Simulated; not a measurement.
# Si₂P (quartet): wB97M-V, B2PLYP over vertical spin and charge gaps, def2-QZVPP

Aim: run Si₂P (quartet) with these functionals over vertical spin and charge gaps, and hold them against the top wave-function level at the same points.

Program: an electronic-structure code, Gaussian basis. Level of theory: def2-QZVPP, all electrons in the functionals, frozen cores in the correlation of double hybrids and RPA. These are calculated values, not measurements.

To be run: wB97M-V, B2PLYP, at charge 0, quartet; charge 0, doublet; charge 0, sextet; charge 1, triplet; charge 1, quintet.

3 further runs of the same task are left out: 1 that didn't finish, 2 set aside as unsound or not needed. Runs told in other sessions of the task aren't counted.

## (1) The geometry

The geometry is a PBE0/def2-TZVP stationary point (not a proven minimum).

3 atoms, charge 0, spin multiplicity 4.

Atoms are counted from 1 here; the program's logs count them from 0.

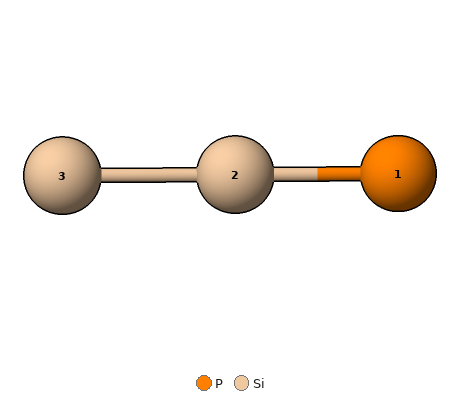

The structure; phosphorus orange, silicon light orange; atoms are numbered from 1 in the order of the file.

No dispersion term is added; wB97M-V holds VV10 nonlocal correlation.

The geometry shown and the zero of energy belong to the point charge 0, quartet. The yardstick, UCCSD(T), and other wave-function levels (R restricted, U unrestricted, valence and pair active spaces) come from earlier runs.

## (2) wB97M-V, charge 0, quartet

File in.yaml:

```yaml
crystal:
  periodic: [false, false, false]
  atoms:
    - {symbol: P, position_ang: [0.000000, 0.000000, -2.143900]}
    - {symbol: Si, position_ang: [0.000000, 0.000000, -0.041700]}
    - {symbol: Si, position_ang: [0.000000, 0.000000, 2.185600]}
basis:
  gaussian: {orbitals: "def2-QZVPP.json"}
magnetization: {spin_polarized: true, initial_magnetization: 3}
hamiltonian: {xc: {name: wB97M-V}}
output: {orbitals: {seedname: orbitals}}
```

Started as:

```sh
$ dft run in.yaml --threads 1 --pin off --events-out ev --progress --plain --max-ram 2393MiB
```

The log of the run:

```text
Functional definition: wB97M-V
  name "wB97M-V"
  cite "Mardirossian & Head-Gordon, J. Chem. Phys. 144, 214110 (2016) doi:10.1063/1.4952647"
  cite "Becke, J. Chem. Phys. 107, 8554 (1997) doi:10.1063/1.475007"
  cite "Vydrov & Van Voorhis, J. Chem. Phys. 133, 244103 (2010) doi:10.1063/1.3521275"
  # Of w^i u^j: cxij and so on, Table III.
  parameter omega = 0.3/bohr
  parameter cx = 0.15
  parameter cx01 = 1.007
  parameter cx10 = 0.259
  parameter css00 = 0.443
  parameter css04 = -1.437
  parameter css10 = -4.535
  parameter css20 = -3.390
  parameter css43 = 4.278
  parameter cos00 = 1.000
  parameter cos10 = 1.358
  parameter cos20 = 2.924
  parameter cos21 = -8.812
  parameter cos60 = -1.390
  parameter cos61 = 9.142
  parameter b = 6.0
  parameter c = 0.01
  gx(w, u) = 1 - cx + cx01*u + cx10*w
  gss(w, u) = css00 + css04*u^4 + css10*w + css20*w^2 + css43*w^4*u^3
  gos(w, u) = cos00 + cos10*w + (cos20 + cos21*u)*w^2 + (cos60 + cos61*u)*w^6
  exchange = spin_sum(e_x_unif_sr(omega)*gx(b97_w, b97_u_x)) + cx*exact_x_sr(omega) + exact_x_lr(omega)
  correlation = spin_sum(e_c_pw_mod_same_spin*gss(b97_w, b97_u_same))
      + integral(e_c_pw_mod_opposite_spin*gos(b97_w_opposite, b97_u_opposite)) + vv10(b, c)
1048 factors; their error is unknown
195 factors; integrals over basis functions are off by at most 7.1e-5 eV
mean field evaluation 1: about -25036.6371 eV, gradient 1.3e1 eV
mean field evaluation 2: about -25034.1641 eV, gradient 2.3e1 eV
mean field evaluation 4: about -25038.4145 eV, gradient 1.7e0 eV
mean field evaluation 8: about -25038.4899 eV, gradient 2.0e-1 eV
mean field evaluation 16: about -25038.5086 eV, gradient 5.7e-3 eV
mean field evaluation 32: about -25039.3705 eV, gradient 4.7e-1 eV
mean field evaluation 64: about -25039.3768 eV, gradient 1.4e-5 eV
mean field -25039.37679775 eV, -920.1801250183 hartree, gradient 1.4e-5 eV, S^2 3.779000; 4 other end points of the search recorded, 0 dependent functions left out
reference -25039.37683625 eV, -920.1801264331 hartree; 23, 20 occupied and 187, 190 virtual orbitals, 1048 factors
Total energy: -25039.37683625 eV, -920.1801264331 hartree
```

Run time: 2.8 min. Hardware: 1 thread of Arm Neoverse V1, shared host; peak memory 0.89 GiB.

From the report: ⟨S²⟩ of the determinant 3.779 (pure quartet: 3.75).

## (3) wB97M-V, charge 0, doublet

in.yaml, as its differences from that of step 2:

```diff
@@ -8,3 +8,3 @@
   gaussian: {orbitals: "def2-QZVPP.json"}
-magnetization: {spin_polarized: true, initial_magnetization: 3}
+magnetization: {spin_polarized: true, initial_magnetization: 1}
 hamiltonian: {xc: {name: wB97M-V}}
```

Launched as before.

The log of the run:

```text
Functional definition: wB97M-V
  name "wB97M-V"
  cite "Mardirossian & Head-Gordon, J. Chem. Phys. 144, 214110 (2016) doi:10.1063/1.4952647"
  cite "Becke, J. Chem. Phys. 107, 8554 (1997) doi:10.1063/1.475007"
  cite "Vydrov & Van Voorhis, J. Chem. Phys. 133, 244103 (2010) doi:10.1063/1.3521275"
  # Of w^i u^j: cxij and so on, Table III.
  parameter omega = 0.3/bohr
  parameter cx = 0.15
  parameter cx01 = 1.007
  parameter cx10 = 0.259
  parameter css00 = 0.443
  parameter css04 = -1.437
  parameter css10 = -4.535
  parameter css20 = -3.390
  parameter css43 = 4.278
  parameter cos00 = 1.000
  parameter cos10 = 1.358
  parameter cos20 = 2.924
  parameter cos21 = -8.812
  parameter cos60 = -1.390
  parameter cos61 = 9.142
  parameter b = 6.0
  parameter c = 0.01
  gx(w, u) = 1 - cx + cx01*u + cx10*w
  gss(w, u) = css00 + css04*u^4 + css10*w + css20*w^2 + css43*w^4*u^3
  gos(w, u) = cos00 + cos10*w + (cos20 + cos21*u)*w^2 + (cos60 + cos61*u)*w^6
  exchange = spin_sum(e_x_unif_sr(omega)*gx(b97_w, b97_u_x)) + cx*exact_x_sr(omega) + exact_x_lr(omega)
  correlation = spin_sum(e_c_pw_mod_same_spin*gss(b97_w, b97_u_same))
      + integral(e_c_pw_mod_opposite_spin*gos(b97_w_opposite, b97_u_opposite)) + vv10(b, c)
1048 factors; their error is unknown
195 factors; integrals over basis functions are off by at most 7.1e-5 eV
mean field evaluation 1: about -25037.4677 eV, gradient 1.5e1 eV
mean field evaluation 2: about -25031.3668 eV, gradient 3.3e1 eV
mean field evaluation 4: about -25039.7275 eV, gradient 1.0e0 eV
mean field evaluation 8: about -25039.7585 eV, gradient 1.1e-1 eV
mean field evaluation 16: about -25039.7728 eV, gradient 3.6e-2 eV
mean field evaluation 32: about -25039.0091 eV, gradient 1.2e0 eV
mean field evaluation 64: about -25039.0409 eV, gradient 5.2e-5 eV
mean field -25039.85799712 eV, -920.1978087689 hartree, gradient 2.3e-5 eV, S^2 1.251724; 9 other end points of the search recorded, 0 dependent functions left out
reference -25039.85803594 eV, -920.1978101953 hartree; 22, 21 occupied and 188, 189 virtual orbitals, 1048 factors
Total energy: -25039.85803594 eV, -920.1978101953 hartree
```

Wall time 3.3 min (1 thread of Arm Neoverse V1, shared host); peak memory 0.96 GiB.

From the report: ⟨S²⟩ of the determinant 1.252 (pure doublet: 0.75). The determinant of wB97M-V (⟨S²⟩ 1.25) is far from a pure spin state, so its energy mixes those of several spin states; that is harmless only where they are near-degenerate.

From charge 0, quartet: -11.1 kcal/mol.

## (4) wB97M-V, charge 0, sextet

in.yaml, as its differences from that of step 3:

```diff
@@ -8,3 +8,3 @@
   gaussian: {orbitals: "def2-QZVPP.json"}
-magnetization: {spin_polarized: true, initial_magnetization: 1}
+magnetization: {spin_polarized: true, initial_magnetization: 5}
 hamiltonian: {xc: {name: wB97M-V}}
```

Launched as before.

The log of the run:

```text
Functional definition: wB97M-V
  name "wB97M-V"
  cite "Mardirossian & Head-Gordon, J. Chem. Phys. 144, 214110 (2016) doi:10.1063/1.4952647"
  cite "Becke, J. Chem. Phys. 107, 8554 (1997) doi:10.1063/1.475007"
  cite "Vydrov & Van Voorhis, J. Chem. Phys. 133, 244103 (2010) doi:10.1063/1.3521275"
  # Of w^i u^j: cxij and so on, Table III.
  parameter omega = 0.3/bohr
  parameter cx = 0.15
  parameter cx01 = 1.007
  parameter cx10 = 0.259
  parameter css00 = 0.443
  parameter css04 = -1.437
  parameter css10 = -4.535
  parameter css20 = -3.390
  parameter css43 = 4.278
  parameter cos00 = 1.000
  parameter cos10 = 1.358
  parameter cos20 = 2.924
  parameter cos21 = -8.812
  parameter cos60 = -1.390
  parameter cos61 = 9.142
  parameter b = 6.0
  parameter c = 0.01
  gx(w, u) = 1 - cx + cx01*u + cx10*w
  gss(w, u) = css00 + css04*u^4 + css10*w + css20*w^2 + css43*w^4*u^3
  gos(w, u) = cos00 + cos10*w + (cos20 + cos21*u)*w^2 + (cos60 + cos61*u)*w^6
  exchange = spin_sum(e_x_unif_sr(omega)*gx(b97_w, b97_u_x)) + cx*exact_x_sr(omega) + exact_x_lr(omega)
  correlation = spin_sum(e_c_pw_mod_same_spin*gss(b97_w, b97_u_same))
      + integral(e_c_pw_mod_opposite_spin*gos(b97_w_opposite, b97_u_opposite)) + vv10(b, c)
1048 factors; their error is unknown
195 factors; integrals over basis functions are off by at most 7.1e-5 eV
mean field evaluation 1: about -25034.7001 eV, gradient 8.2e0 eV
mean field evaluation 2: about -25035.0005 eV, gradient 5.8e0 eV
mean field evaluation 4: about -25035.2776 eV, gradient 6.7e-1 eV
mean field evaluation 8: about -25035.3034 eV, gradient 1.6e-1 eV
mean field evaluation 16: about -25035.3201 eV, gradient 4.8e-3 eV
mean field evaluation 32: about -25035.3421 eV, gradient 5.7e-1 eV
mean field evaluation 64: about -25036.1309 eV, gradient 1.3e0 eV
mean field -25036.21727213 eV, -920.0640145934 hartree, gradient 1.1e-5 eV, S^2 8.762211; 5 other end points of the search recorded, 0 dependent functions left out
reference -25036.21730996 eV, -920.0640159834 hartree; 24, 19 occupied and 186, 191 virtual orbitals, 1048 factors
Total energy: -25036.21730996 eV, -920.0640159834 hartree
```

It took 3.1 min on 1 thread of Arm Neoverse V1, shared host; peak memory 0.94 GiB.

From the report: ⟨S²⟩ of the determinant 8.762 (pure sextet: 8.75).

From charge 0, quartet: +72.9 kcal/mol.

## (5) wB97M-V, charge 1, triplet

in.yaml, as its differences from that of step 4:

```diff
@@ -8,3 +8,4 @@
   gaussian: {orbitals: "def2-QZVPP.json"}
-magnetization: {spin_polarized: true, initial_magnetization: 5}
+total_charge: 1
+magnetization: {spin_polarized: true, initial_magnetization: 2}
 hamiltonian: {xc: {name: wB97M-V}}
```

Launched as before.

The log of the run:

```text
Functional definition: wB97M-V
  name "wB97M-V"
  cite "Mardirossian & Head-Gordon, J. Chem. Phys. 144, 214110 (2016) doi:10.1063/1.4952647"
  cite "Becke, J. Chem. Phys. 107, 8554 (1997) doi:10.1063/1.475007"
  cite "Vydrov & Van Voorhis, J. Chem. Phys. 133, 244103 (2010) doi:10.1063/1.3521275"
  # Of w^i u^j: cxij and so on, Table III.
  parameter omega = 0.3/bohr
  parameter cx = 0.15
  parameter cx01 = 1.007
  parameter cx10 = 0.259
  parameter css00 = 0.443
  parameter css04 = -1.437
  parameter css10 = -4.535
  parameter css20 = -3.390
  parameter css43 = 4.278
  parameter cos00 = 1.000
  parameter cos10 = 1.358
  parameter cos20 = 2.924
  parameter cos21 = -8.812
  parameter cos60 = -1.390
  parameter cos61 = 9.142
  parameter b = 6.0
  parameter c = 0.01
  gx(w, u) = 1 - cx + cx01*u + cx10*w
  gss(w, u) = css00 + css04*u^4 + css10*w + css20*w^2 + css43*w^4*u^3
  gos(w, u) = cos00 + cos10*w + (cos20 + cos21*u)*w^2 + (cos60 + cos61*u)*w^6
  exchange = spin_sum(e_x_unif_sr(omega)*gx(b97_w, b97_u_x)) + cx*exact_x_sr(omega) + exact_x_lr(omega)
  correlation = spin_sum(e_c_pw_mod_same_spin*gss(b97_w, b97_u_same))
      + integral(e_c_pw_mod_opposite_spin*gos(b97_w_opposite, b97_u_opposite)) + vv10(b, c)
1048 factors; their error is unknown
195 factors; integrals over basis functions are off by at most 7.1e-5 eV
mean field evaluation 1: about -25024.5132 eV, gradient 2.5e1 eV
mean field evaluation 2: about -24988.3247 eV, gradient 7.0e1 eV
mean field evaluation 4: about -25030.1384 eV, gradient 2.6e0 eV
mean field evaluation 8: about -25030.2644 eV, gradient 1.9e-1 eV
mean field evaluation 16: about -25030.3126 eV, gradient 1.6e0 eV
mean field evaluation 32: about -25031.5831 eV, gradient 2.1e-5 eV
mean field evaluation 64: about -25030.3693 eV, gradient 3.1e-5 eV
mean field evaluation 96: about -25031.3797 eV, gradient 1.7e0 eV
mean field -25031.58306682 eV, -919.8937106891 hartree, gradient 2.0e-5 eV, S^2 2.126373; 8 other end points of the search recorded, 0 dependent functions left out
reference -25031.58311146 eV, -919.8937123298 hartree; 22, 20 occupied and 188, 190 virtual orbitals, 1048 factors
Total energy: -25031.58311146 eV, -919.8937123298 hartree
```

It took 4.1 min on 1 thread of Arm Neoverse V1, shared host; peak memory 0.95 GiB.

From the report: ⟨S²⟩ of the determinant 2.126 (pure triplet: 2.00).

From charge 0, quartet: +179.7 kcal/mol.

## (6) wB97M-V, charge 1, quintet

in.yaml, as its differences from that of step 5:

```diff
@@ -9,3 +9,3 @@
 total_charge: 1
-magnetization: {spin_polarized: true, initial_magnetization: 2}
+magnetization: {spin_polarized: true, initial_magnetization: 4}
 hamiltonian: {xc: {name: wB97M-V}}
```

The command is unchanged.

The log of the run:

```text
Functional definition: wB97M-V
  name "wB97M-V"
  cite "Mardirossian & Head-Gordon, J. Chem. Phys. 144, 214110 (2016) doi:10.1063/1.4952647"
  cite "Becke, J. Chem. Phys. 107, 8554 (1997) doi:10.1063/1.475007"
  cite "Vydrov & Van Voorhis, J. Chem. Phys. 133, 244103 (2010) doi:10.1063/1.3521275"
  # Of w^i u^j: cxij and so on, Table III.
  parameter omega = 0.3/bohr
  parameter cx = 0.15
  parameter cx01 = 1.007
  parameter cx10 = 0.259
  parameter css00 = 0.443
  parameter css04 = -1.437
  parameter css10 = -4.535
  parameter css20 = -3.390
  parameter css43 = 4.278
  parameter cos00 = 1.000
  parameter cos10 = 1.358
  parameter cos20 = 2.924
  parameter cos21 = -8.812
  parameter cos60 = -1.390
  parameter cos61 = 9.142
  parameter b = 6.0
  parameter c = 0.01
  gx(w, u) = 1 - cx + cx01*u + cx10*w
  gss(w, u) = css00 + css04*u^4 + css10*w + css20*w^2 + css43*w^4*u^3
  gos(w, u) = cos00 + cos10*w + (cos20 + cos21*u)*w^2 + (cos60 + cos61*u)*w^6
  exchange = spin_sum(e_x_unif_sr(omega)*gx(b97_w, b97_u_x)) + cx*exact_x_sr(omega) + exact_x_lr(omega)
  correlation = spin_sum(e_c_pw_mod_same_spin*gss(b97_w, b97_u_same))
      + integral(e_c_pw_mod_opposite_spin*gos(b97_w_opposite, b97_u_opposite)) + vv10(b, c)
1048 factors; their error is unknown
195 factors; integrals over basis functions are off by at most 7.1e-5 eV
mean field evaluation 1: about -25027.7578 eV, gradient 1.7e1 eV
mean field evaluation 2: about -25026.8455 eV, gradient 2.1e1 eV
mean field evaluation 4: about -25030.0983 eV, gradient 1.4e0 eV
mean field evaluation 8: about -25030.1480 eV, gradient 2.1e-1 eV
mean field evaluation 16: about -25030.1673 eV, gradient 6.4e-3 eV
mean field evaluation 32: about -25030.4543 eV, gradient 1.5e0 eV
mean field -25031.00221510 eV, -919.8723647822 hartree, gradient 2.1e-5 eV, S^2 6.008646; 2 other end points of the search recorded, 0 dependent functions left out
reference -25031.00225933 eV, -919.8723664078 hartree; 23, 19 occupied and 187, 191 virtual orbitals, 1048 factors
Total energy: -25031.00225933 eV, -919.8723664078 hartree
```

It took 2.1 min on 1 thread of Arm Neoverse V1, shared host; peak memory 0.96 GiB.

From the report: ⟨S²⟩ of the determinant 6.009 (pure quintet: 6.00).

From charge 0, quartet: +193.1 kcal/mol.

[end of part 1 of 2]
